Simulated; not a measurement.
# The self-interstitial Cd_i (6-fold void) in CdS (P6_3mc) at charge −1, part 2 of 2

Aim: the structure, spin and electronic states of Cd_i (6-fold void) in CdS (P6_3mc) with charge −1. The model is a cell of 72 host atoms with 1 Cd put in.

Plane-wave PAW DFT, r2SCAN; relaxation and single points of a defect supercell at fixed charge in a uniform background.

So far: Starting point; Geometry, r2SCAN.

**3. Single point**

Level of this step: plane-wave PAW DFT, r2SCAN; single point of a charged defect supercell on the structure relaxed with r2SCAN; PAW set soft_1.

The relaxed structure is kept and the sampling changed to a 2×2×2 shifted mesh. This run also reports how far each state near the gap is spread, and the spin density at the nuclei.

The sampling is now a 2×2×2 shifted mesh.

Input file qm1_M1.point/input.yaml:

```yaml
crystal:
  checkpoint: "../qm1_M1.relax.run"
  host: checkpoint
total_charge: -1
basis:
  ecutwfc: 500
  xc_grid: 2
hamiltonian:
  xc: r2scan
  pseudopotentials: { kind: paw, paw: { folder: soft_1 } }
kpoints:
  mp_grid: { grid: [2, 2, 2], shift: [0.5, 0.5, 0.5] }
magnetization:
  spin_polarized: true
  initial_magnetization: 1
  spin_locking: { lock_magnetization: hard }
scf:
  occupations: { method: fermi_dirac, width: 0.01 }
  max_iter: 60
output:
  forces: true
  eigenvalues: true
  charged_corrections:
    epsilon: [6.29, 6.29, 6.38]
    static_epsilon: [9.82, 9.82, 10.49]
    defect_position: [0.278919, 0.721081, 0.09425]
  eigenstates: { localisation: true }
  populations: true
  efg: {}
checkpoint:
  read: "../qm1_M1.relax.run"
  write: "../qm1_M1.point.run"
  compress: false
  write_wavefunctions: false
  write_every: 100000
```

On the command line:

```sh
$ dft run input.yaml --threads 32 --pin off --max-ram 56524MiB --backend cuda --events-out ev --progress --plain --runs-dir out --max-vram 78GiB
```

Numbers of over 12 decimals in the logs are rounded to 6 here.

Output:

```text
[...]
crystal.checkpoint: the structure is that of <dir>, a `relax` run, at its step 10: its result, under r2scan at a charge of -1 e; 73 atoms read, 0 with a starting moment; crystal.structure_sha256 for this input is
Cd: output.efg is read without spin–orbit coupling, which moves field gradients at and beside such atoms by some per cent and up to a factor of two; PAW files take it under magnetization.noncollinear and magnetization.spin_orbit
[...]
Crystal: 73 atoms, lattice volume = 1829.073 Å³
Basis set: ecut = 500 eV, 46549 PW (Γ), exchange–correlation on 192×192×200 points (8 copies of the dense FFT grid, shifted against one another)
Bands: 575, of which v1, the nominal top of the filled ones, is band 479 counted from 1 (478 counted from 0)
Symmetry: 1 space group operations
[...]
k-points: 4 of 8 (time reversal used)
[...]
Stability of the state it starts from, as read at its close in the collinear treatment: not read, because the mixer in use, unlike msr1, does not test its closes by its own steps (another_mixer); its run was given moments
Starting moments: Σ|m| = 1 μB on 73 of 73 sites; this step starts from the density that it was given
[...]
SCF iter   1: F=—  HF=-338581.064355 eV  |F-HF|=—  |Δ(HF+E_count)|=         —  Δρ=3.85e-4 (↑3.34e-4 ↓3.85e-4)  dr2=1.42e-2  dr2_τ=8.19e-5  dr2_m=4.93e-4  M=1.000 μB ∫|m|=1.036 μB  β_m=1.20  ethr=1.87e-6  ⟨swp⟩=8.5  Hψ=34937  notcnv=0
[...]
SCF 1 converged in 11 iterations: F = -338581.069662 eV  dr2 = 1.35e-8
[...]
SCF converged after 11 iterations
[...]
--- Löwdin populations: 73 sites ---
  site symbol       q [e]    m [muB]
     0     Cd     18.7195     0.0180
     1     Cd     18.7175     0.0129
  [... 6 atoms left out ...]
     8     Cd     18.7390     0.0151
     9     Cd     18.7653     0.0110
  [... 1 atom left out ...]
    11      S      7.1358     0.0123
  [... 4 atoms left out ...]
    16     Cd     18.7351     0.0118
  [... 5 atoms left out ...]
    22      S      7.1252     0.0141
  [... 10 atoms left out ...]
    33     Cd     18.7581     0.0060
  [... 6 atoms left out ...]
    40     Cd     18.7401     0.0155
    41     Cd     18.7638     0.0107
  [... 1 atom left out ...]
    43      S      7.1341     0.0123
  [... 28 atoms left out ...]
    72     Cd     19.5282     0.0593
  spilling = 0.007224 (of n_electrons = 957.000000)
```

The job ended after 20 s (1 × NVIDIA GB200 with 32 threads of Arm Neoverse V2, shared host; peak memory 5.9 GiB; 4.4 min of CPU time).

Under r2SCAN at a 2×2×2 shifted mesh the largest force component on this structure is 0.10 eV/Å.

States next to the filling edge at the first k-point, on the run's own zero (eigenstates.tsv). The participation number counts the atoms that a state is spread over, of 73; bands count from 0.

```csv
spin,band,energy (eV),occupation,participation,largest share on,share
down,472,6.106,1.00,46.6,S71,0.04
down,473,6.126,1.00,45.8,S24,0.04
down,474,6.137,1.00,49.5,S40,0.04
down,475,6.280,1.00,51.2,S55,0.03
down,476,6.320,1.00,50.4,S24,0.03
down,477,8.196,1.00,8.8,Cd73,0.29
down,478,9.296,0.00,69.5,Cd73,0.03
down,479,9.744,0.00,57.4,Cd33,0.04
down,480,9.824,0.00,50.7,Cd9,0.05
down,481,10.030,0.00,36.7,Cd73,0.07
down,482,10.110,0.00,43.4,Cd10,0.08
up,473,6.116,1.00,46.1,S24,0.04
up,474,6.127,1.00,49.5,S40,0.04
up,475,6.270,1.00,51.2,S55,0.03
up,476,6.310,1.00,50.4,S24,0.03
up,477,8.149,1.00,8.7,Cd73,0.29
up,478,9.264,1.00,69.6,Cd73,0.02
up,479,9.719,0.00,58.0,Cd33,0.04
up,480,9.798,0.00,51.0,Cd9,0.05
up,481,10.005,0.00,37.3,Cd41,0.07
up,482,10.085,0.00,42.5,Cd10,0.08
up,483,10.177,0.00,57.8,Cd73,0.04
```

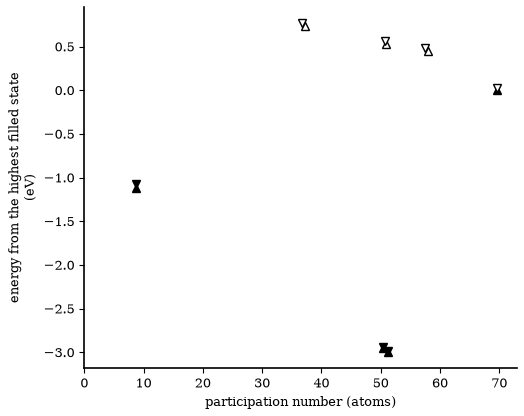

States next to the filling edge at the first k-point: energy against spread. Filled marks are occupied, open marks empty; triangles up and down are the spins.

Valence electrons by atom (Löwdin), nearest atoms first, with the excess over far atoms of the same element, which can also hold differences between inequivalent host sites (the log counts sites from 0):

```csv
atom,distance from the centre (Å),electrons,excess
Cd73,1.17,19.528,0.809
Cd10,2.50,18.765,0.046
Cd42,2.50,18.764,0.044
Cd17,2.52,18.735,0.016
S44,2.59,7.134,0.010
S23,2.59,7.125,0.001
S12,2.59,7.136,0.012
Cd41,3.83,18.740,0.021
```

The atoms' spheres hold 0.49 of the 1 μB, none over 0.03 μB.

Contact couplings A = (2/3) μ0 ge μB gN μN ρs / (2S h), for each element's most abundant magnetic isotope:

```csv
atom,isotope,distance from the centre (Å),contact spin density (e/Å³),A (MHz)
Cd73,111Cd,1.17,6.99,-986.6
Cd50,111Cd,6.37,1.83,-258.5
Cd49,111Cd,6.99,1.78,-250.9
Cd53,111Cd,8.14,1.78,-250.5
Cd54,111Cd,8.36,1.77,-250.4
Cd61,111Cd,6.36,1.70,-239.5
Cd29,111Cd,6.37,1.67,-235.8
Cd58,111Cd,5.68,1.63,-230.0
Cd26,111Cd,5.68,1.62,-227.9
Cd6,111Cd,7.76,1.61,-227.8
```

From the caveats of place-levels on the r2SCAN run of this state at a 2×2×2 shifted mesh, each cut to its opening words:

- charge −1 (1 μB): it parts from the run at its places by a charge that spreads by about 4.7 Å along one vector (1.9 Å or more is wide), by its potential at epsilon [6.29, 6.29, [...]
- charge −1 (1 μB): a band-filling correction moves a carrier to the host's band edge, which changes its energy by -1.034 eV
- charge −1 (1 μB): its displacements don't fall off away from the defect: farther atoms stand 0.047 Å off the host's places
- charge −1 (1 μB): its moments are held at its close (magnetization.spin_locking), by a field of 0.155 eV a Bohr magneton, and its energy and levels are of the state that this [...]
- charge −1 (1 μB): flagged: stability check not made

**4. Summary of results**

| Item | Value |
| --- | --- |
| charge | −1 |
| total moment | 1.00 μB, locked in the input |
| energy gained in the first finished relaxation of this state as set up | 3.61 eV, from the start as set up |
| largest displacement from the places given at the start | 1.16 Å |
| neighbours of Cd73 | S 2.83, S 2.83, S 2.83, Cd 2.84, Cd 2.84, Cd 2.85 Å |
| states at the filling edge | highest filled above lowest empty |

**Reading.** At charge −1 the cell relaxes by 3.61 eV from its start (a figure that depends in part on that start) in its first finished relaxation; after the last one (r2SCAN) atoms stand up to 1.16 Å from the places given at the start. place-levels (r2SCAN) holds charge −1 at 1 μB, and puts (0/−1) at 1.65 eV (with band filling) (no change of the lowest state) above the valence top, with a gap of 1.63 eV. The energy fell by 3.605 eV from the randomly displaced start; against the sites as typed, Cd73 ends farthest off, by 1.16 Å. Cd73 ends 1.17 Å from where it was put, so the defect's name tells the start alone. Against a neutral run at the same places, place-levels reads the difference in charge as wide (4.68 Å where it is widest against the cell, wide from 1.87 Å); the carrier so read can be that of either run. Under r2SCAN at a 2×2×2 shifted mesh, the highest filled level lies above the lowest empty one, over k-points or spin channels, under a smearing of 0.01 eV. Under r2SCAN at a 2×2×2 shifted mesh, the place-levels run that reads this state adds a band-filling term of -1.03 eV, which it does where it finds carriers beyond a band edge of the host. Under r2SCAN the spin or a carrier reads as spread out; as far as it is, those hyperfine couplings shrink as the cell grows and aren't those of a centre alone. Keep in mind: r2SCAN makes the gap too small and tends to spread out bound carriers; spin–orbit coupling, which can matter with heavy atoms, is left out.

[Logs are printed without paths, hosts, clocks, repeated set-up lines and the standing remarks that a program may print on its own settings, such as how far it seeks lower states.]

[Hosts, paths, dates, database ids (printed as entryN), source tags and the programs' standing remarks are cut or masked in the printed files.]

[A defect's name tells the site on which it was built; relaxed atoms can leave that site.]

[For some hosts the program warned that the k-mesh of the response run may be too coarse for force constants and the static dielectric constant; such warnings are not shown here.]
